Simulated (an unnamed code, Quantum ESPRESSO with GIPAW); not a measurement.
# ²⁷Al MAS NMR of Al₂O₃ at two fields

Al₂O₃ (space group R3m, No. 160). The magnetic shielding tensors come from a GIPAW calculation (PBEsol, Quantum ESPRESSO), after the atoms had been relaxed in the given cell. The field gradients at the nuclei come from a PBEsol calculation by the unnamed code on the same atoms. ²⁷Al has spin 5/2. Drawn is its central transition under fast spinning, to second order in the quadrupolar coupling, with 0.96 ppm of broadening; dotted lines mark the isotropic shifts.

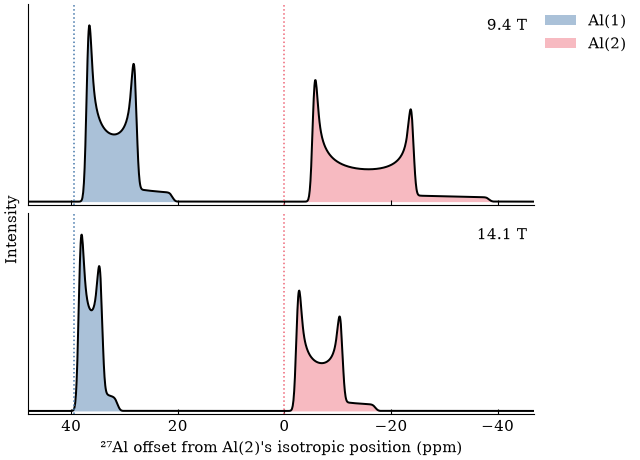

| site | neighbours | atoms in the computed cell | offset (ppm) | C_Q (MHz) | η |
| --- | --- | --- | --- | --- | --- |
| Al(1) | five O at 1.73 to 1.96 Å | 1 | 39.6 | 3.67 | 0.00 |
| Al(2) | six O at 1.96 to 1.98 Å | 1 | 0.0 | 5.28 | 0.00 |

Each site gives one such line: its steps and horns come from crystallites in all orientations, not from several sites. The second-order effect pulls the line to the right of its isotropic position, the centre of gravity of Al(2) by 15.4 ppm at 9.4 T and by 6.8 ppm at 14.1 T. In ppm it falls with the square of the field, so the line also narrows by the same factor, 2.2. This is not the usual form of Al₂O₃, which has the space group R3̄c.

Wall times in the study that this comes from, which may hold more runs than are used here (PBEsol, Al2O3, 5 atoms, k-mesh 7×7×7), on shared hosts:

| program | run | cutoff | hardware | wall time |
| --- | --- | --- | --- | --- |
| unnamed code | SCF and fields at the nuclei | 420 eV | 4 threads of Intel Xeon Platinum 8488C (Sapphire Rapids) | 0.73 s |

Each time is that of one step. Some steps read the files of earlier runs, which need not all be listed here.

[This study's Quantum ESPRESSO runs used a patched development version (8.0dev).]
